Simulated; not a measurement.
Geometry relaxation, with input and output: Nb3Au2 (part 1 of 2)

The run: geometry relaxation of Nb3Au2 (I4/mmm, 5 atoms in the cell). Method and program: DFT PBEsol, scalar-relativistic, plane waves, PAW, no spin polarisation.

The structure derives from an entry of the Crystallography Open Database. It belongs to a series of runs on one base structure; here: volume × 1.06, shape and atoms relaxed. Figures and captions count atoms from 1; the log counts them from 0 in places.

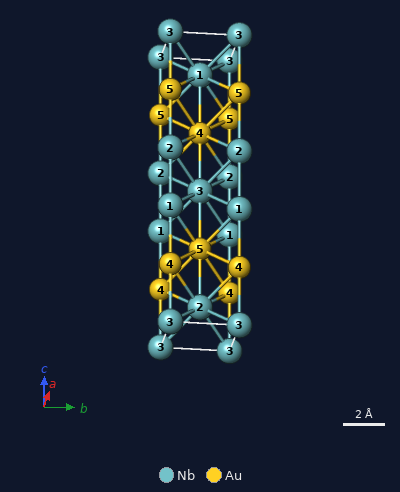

Figure 1. The starting structure (ball-and-stick view of the cell 2 times as large as that of the calculation, set on its symmetry axes, seen at an oblique angle; atoms are numbered from 1 in the order of the input). An atom can appear more than once, as a periodic image.

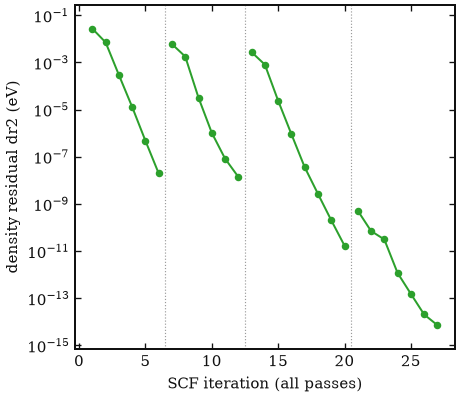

Figure 2. Convergence of the self-consistent field: density residual dr2 against the SCF iteration. The dotted lines part the SCF passes of the relaxation: geometry steps, rejected trials and re-solves on a re-selected basis. The passes take 6, 6, 8 and 7 iterations.

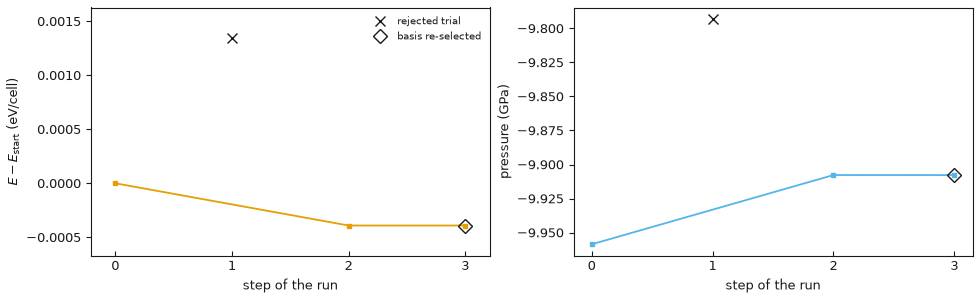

Figure 3. Progress of the relaxation, step by step (the first geometry is step 0 here and step 1 in the log). The largest moves relative to the cell, 0.006 Å, are those of Au4 and Au5. Largest moves by element: Au 0.006 Å, Nb 0.002 Å. Distances before and after: Nb1–Au4 3.096 → 3.103 Å, Nb3–Au4 3.076 → 3.069 Å, Au4–Au5 2.892 → 2.899 Å, Nb1–Nb2 3.084 → 3.078 Å. The space group stays I4/mmm (No. 139). Over 2 geometry steps the energy falls by 0.4 meV per cell of the calculation. The largest force component goes from 0.056 to 0.0026 eV/Å. Pressure: −9.96 GPa at the start and −9.91 GPa at the end. The line search rejected the trial step at point 1 (counted from 0) and went back. A last SCF at the same geometry on a re-selected plane-wave basis shifts the energy by next to nothing (0.0 meV per cell of the calculation). (Atoms are counted from 1 in the order of the input.)

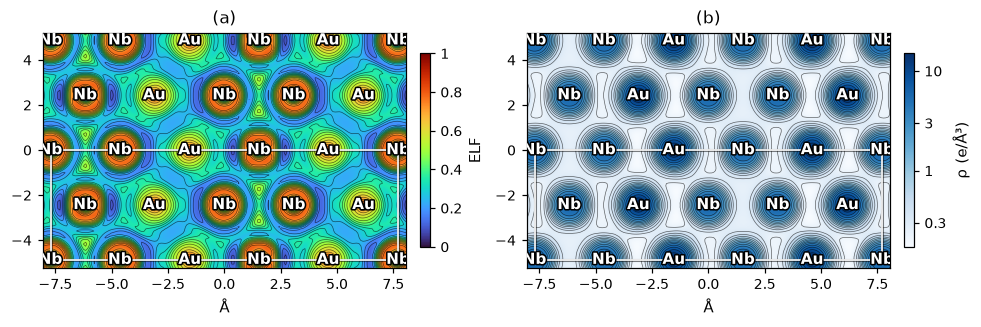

Figure 4. (a) ELF; (b) valence pseudo-density on the (11̄0) plane of the conventional cell. Atoms in the plane: Nb and Au. Nb–Au (2.88 Å): the density is about 0.3 e/Å³ at the midpoint; the ELF is about 0.30 at the midpoint (no shared electron pair). Nb–Nb (2.88 Å): ρ at the midpoint is about 0.29 e/Å³; the ELF is about 0.25 at the midpoint; no shared electron pair. Au–Au (2.90 Å): the density is about 0.29 e/Å³ at the midpoint; the ELF is about 0.25 at the midpoint; no localised pair between them. Nb–Nb (3.08 Å): ρ is about 0.26 e/Å³ halfway; the ELF is about 0.35 at the midpoint (no shared electron pair). Away from the nuclei the density in this plane falls to 0.17 e/Å³ at its lowest. The strong features right at Nb and Au lie inside the PAW spheres (semicore, d or f shells) and say nothing about bonding. The fields are those of the smooth PAW valence density.

These pictures come from the run below.

Input file:
```yaml
crystal:
  lattice:
    - [-1.7214434275, 1.7214434275, 7.7137662697]
    - [1.7214434275, -1.7214434275, 7.7137662697]
    - [1.7214434275, 1.7214434275, -7.7137662697]
  atoms:
    - { symbol: Nb, position: [0.400063794, 0.400063794, 0.0] }
    - { symbol: Nb, position: [0.599936206, 0.599936206, 0.0] }
    - { symbol: Nb, position: [0.0, 0.0, 0.0] }
    - { symbol: Au, position: [0.1993983859, 0.1993983859, 0.0] }
    - { symbol: Au, position: [0.8006016141, 0.8006016141, 0.0] }
basis:
  ecutwfc: 420
kpoints:
  mp_grid: { grid: [14, 14, 14] }
hamiltonian:
  xc: pbesol
scf:
  occupations: { method: gaussian, width: 0.1 }
output:
  forces: true
  stress: true
  eigenvalues: true
  write_density: true
  write_potential: true
  elf: true
  volumetric_format: npy
relax:
  adjacent_minimum: "off"
  f_tol: 0.01
  max_steps: 30
  cell: { stress_tol: 0.1, fix: [volume] }
```

Command:
```bash
dft run input.yaml --threads 1 --pin off --max-ram 2560MiB --backend cpu --events-out ev --progress --plain --runs-dir out
```

What the program printed:
```
basis.fft_grid_basis auto: the FFT boxes are laid along the combinations [[1, -1, 0], [0, 1, 0], [1, 0, 1]] of the cell's own vectors, 4.869, 8.089 and 3.443 Å long. The dense box has 36×60×24 points. Along the cell's own vectors, as sized, it would have 60×60×60, 4.17 times as many. Of the 16 symmetry operations that the crystal satisfies within crystal.symmetry.tolerance (time reversal apart; of a slab, those that keep its plane) the dense box along the cell's own vectors carries 16, and the one as laid loses 14 of those. basis.fft_grid_basis: typed keeps the cell's own vectors: state it where this run's energies or levels are differenced outside the engine with another run's, or held beside a run that keeps those vectors. Those combinations have planes normal to reciprocal vector 3, as the cell's own vectors have. Each planar average written beside output.write_density, output.write_potential has a row for each plane of the box: 24. The volumetric files lie along those combinations, not along the cell's own vectors: a cube or XSF file states them, and fields.json those of NumPy files.
Engine: dft, aarch64-unknown-linux-gnu
Pseudopotentials: kind: paw
Pseudopotential: Nb, paw, valence charge 13, recommended cutoff 420 eV (normal), Nb.paw
Pseudopotential: Au, paw, valence charge 19, recommended cutoff 420 eV (normal), Au.paw
Functional definition: PBEsol
  exchange = pbesol_x
  correlation = pbesol_c
Crystal: 5 atoms, lattice volume = 91.435 Å³
Basis set: ecut = 420 eV, 1785 PW (Γ), FFT grids on a1−a2, a2, a1+a3, exchange–correlation on 72×120×48 points (8 copies of the dense FFT grid, shifted against one another)
Bands: 47, of which v1, the nominal top of the filled ones, is band 39 counted from 1 (38 counted from 0)
Symmetry: 16 space group operations
Space group: I4/mmm (ITA 139), of the structure as read, at distance tolerance 4.5e-5 Å
k-points: 244 of 2744
Non-local potential: Nb, projectors of the file, l = 0: 3, l = 1: 2, l = 2: 2, l = 3: 1
Non-local potential: Au, projectors of the file, l = 0: 3, l = 1: 2, l = 2: 2, l = 3: 1
PAW form: soft (Blöchl's): semilocal exchange-correlation on the pseudo side does not see the compensation charge
PAW frozen core: Nb, regenerated for the run's functional, and the local potential with it (the file was generated under x = pbe(κ = 0.804, μ = 0.2195149727645171), c = pbe(β = 0.06672455060314922))
PAW frozen core: Au, regenerated for the run's functional, and the local potential with it (the file was generated under x = pbe(κ = 0.804, μ = 0.2195149727645171), c = pbe(β = 0.06672455060314922))
PAW one-centre angular grid: Nb, 590 points (default); XC on 64 Gauss nodes
PAW one-centre angular grid: Au, 590 points (default); XC on 64 Gauss nodes
Initial density: superposition of atomic densities (neutral atoms: chi_scale 0, normalization atom), corrected by the library's trained network
Initial wavefunctions: pseudopotential atomic-orbital guess
Functional: x = pbesol(κ = 0.804, μ = 0.12345679012345678), c = pbesol(β = 0.046)
SCF iter   1: F=—  HF=-39501.336271 eV  |F-HF|=—  |Δ(HF+E_count)|=         —  Δρ=6.14e-3  dr2=2.70e-2  ethr=1.77e-3  ⟨swp⟩=5.2  Hψ=34720  notcnv=0
preconditioner: auto → Kerker (q_TF=auto, 2.651 Å⁻¹)  [metal: Δε(μ)=0.006 eV  Ē_g=5.679 eV  σ=0.100 eV  W_gap=0.04  n_scr=26 (ndim 8)  ℏωp=23.6 eV  f_vac=0.000  D(μ)=3.72/eV (n_scr^D=34)]
SCF iter   2: F=—  HF=-39501.334777 eV  |F-HF|=—  |Δ(HF+E_count)|=   1.49e-3  Δρ=3.19e-3  dr2=7.08e-3  ethr=3.51e-5  ⟨swp⟩=2.0  Hψ=17291  notcnv=0  defer=1
SCF iter   3: F=—  HF=-39501.332995 eV  |F-HF|=—  |Δ(HF+E_count)|=   1.78e-3  Δρ=5.15e-4  dr2=2.92e-4  ethr=9.20e-6  ⟨swp⟩=2.0  Hψ=15195  notcnv=0  defer=1
SCF iter   4: F=—  HF=-39501.332947 eV  |F-HF|=—  |Δ(HF+E_count)|=   4.85e-5  Δρ=1.08e-4  dr2=1.29e-5  ethr=3.79e-7  ⟨swp⟩=2.4  Hψ=16292  notcnv=0  defer=1
SCF iter   5: F=—  HF=-39501.332946 eV  |F-HF|=—  |Δ(HF+E_count)|=   7.83e-7  Δρ=2.39e-5  dr2=4.73e-7  ethr=1.68e-8  ⟨swp⟩=2.0  Hψ=14898  notcnv=0  defer=1
SCF iter   6: F=-39501.332946 eV  HF=-39501.332946 eV  |F-HF|=5.98e-9  |Δ(HF+E_count)|=   3.75e-8  Δρ=4.87e-6  dr2=1.95e-8  ethr=1.30e-10  ⟨swp⟩=11.6  Hψ=72639  notcnv=0
SCF 1 converged in 6 iterations: F = -39501.332946 eV  dr2 = 1.95e-8
  greatest PAW one-centre occupation: 1.001 electrons in one spin orbital (limit 2), on the Au atom at site 4 (counted from 0), in its partial waves of l = 0
relax step   1: F+E_penalty+E_count = -39501.33294573 eV  Δ(F+E_penalty+E_count) = +0.000e0 eV  max|allowed force component| = 5.622e-2 eV/Å  Δτ_max = 0.0000 Å  P = -9.959 GPa  Ω = 91.435 Å³  fix = [volume]  reactions: volume -9.959 GPa  (6 SCF iters, dr2 threshold 1.00e-7 eV, accepted)
Initial density: handed on by an earlier stage of this run
Initial wavefunctions: those handed on with the density
iter 1 solved again at ethr=7.66e-6 eV; its pass at ethr=3.10e-3 eV (dr2=5.90e-3 eV) is discarded
SCF iter   1: F=—  HF=-39501.333412 eV  |F-HF|=—  |Δ(HF+E_count)|=         —  Δρ=2.34e-3  dr2=5.96e-3  ethr=7.66e-6  ⟨swp⟩=2.7  Hψ=43894  notcnv=0
preconditioner: auto → Kerker (q_TF=auto, 2.651 Å⁻¹)  [metal: Δε(μ)=0.011 eV  Ē_g=5.679 eV  σ=0.100 eV  W_gap=0.06  n_scr=26 (ndim 8)  ℏωp=23.6 eV  f_vac=0.000  D(μ)=3.59/eV (n_scr^D=26)]
SCF iter   2: F=—  HF=-39501.332197 eV  |F-HF|=—  |Δ(HF+E_count)|=   1.22e-3  Δρ=1.28e-3  dr2=1.77e-3  ethr=7.66e-6  ⟨swp⟩=2.0  Hψ=12279  notcnv=0
SCF iter   3: F=—  HF=-39501.331614 eV  |F-HF|=—  |Δ(HF+E_count)|=   5.83e-4  Δρ=1.39e-4  dr2=3.17e-5  ethr=2.30e-6  ⟨swp⟩=2.0  Hψ=15468  notcnv=0
SCF iter   4: F=—  HF=-39501.331598 eV  |F-HF|=—  |Δ(HF+E_count)|=   1.64e-5  Δρ=3.96e-5  dr2=1.03e-6  ethr=4.12e-8  ⟨swp⟩=2.0  Hψ=15662  notcnv=0
iter 5 did not close the SCF: its close was put off for the readings that it lacked (scf_convergence_deferred on its scf_iter line)
SCF iter   5: F=-39501.331597 eV  HF=-39501.331597 eV  |F-HF|=5.87e-8  |Δ(HF+E_count)|=   3.04e-7  Δρ=7.09e-6  dr2=8.28e-8  ethr=1.34e-9  ⟨swp⟩=2.0  Hψ=15928  notcnv=0
SCF iter   6: F=-39501.331597 eV  HF=-39501.331597 eV  |F-HF|=1.19e-8  |Δ(HF+E_count)|=   2.05e-8  Δρ=2.35e-6  dr2=1.39e-8  ethr=1.08e-10  ⟨swp⟩=5.4  Hψ=66118  notcnv=0
the search or the solves at the SCF's close seem to have found levels that the self-consistency loop had missed (the run counts 1). By its estimate they hold under 1e-12 electrons; where the run keeps them, the occupations were computed again with them
SCF 2 converged in 6 iterations: F = -39501.331597 eV  dr2 = 1.39e-8
relax step   2: F+E_penalty+E_count = -39501.33159744 eV  Δ(F+E_penalty+E_count) = +1.348e-3 eV  max|allowed force component| = 8.308e-2 eV/Å  Δτ_max = 0.0153 Å  P = -9.793 GPa  Ω = 91.435 Å³  fix = [volume]  (6 SCF iters, dr2 threshold 1.98e-7 eV, rejected (line search))
iter 1 solved again at ethr=3.52e-6 eV; its pass at ethr=3.10e-3 eV (dr2=2.71e-3 eV) is discarded
```

Run time: the PBEsol fixed-volume relaxation behind this (5 atoms in its input) took 4.3 min of wall time on one thread of Arm Neoverse V2, with a peak memory of 0.91 GiB. The host was shared, and the program was a development build.
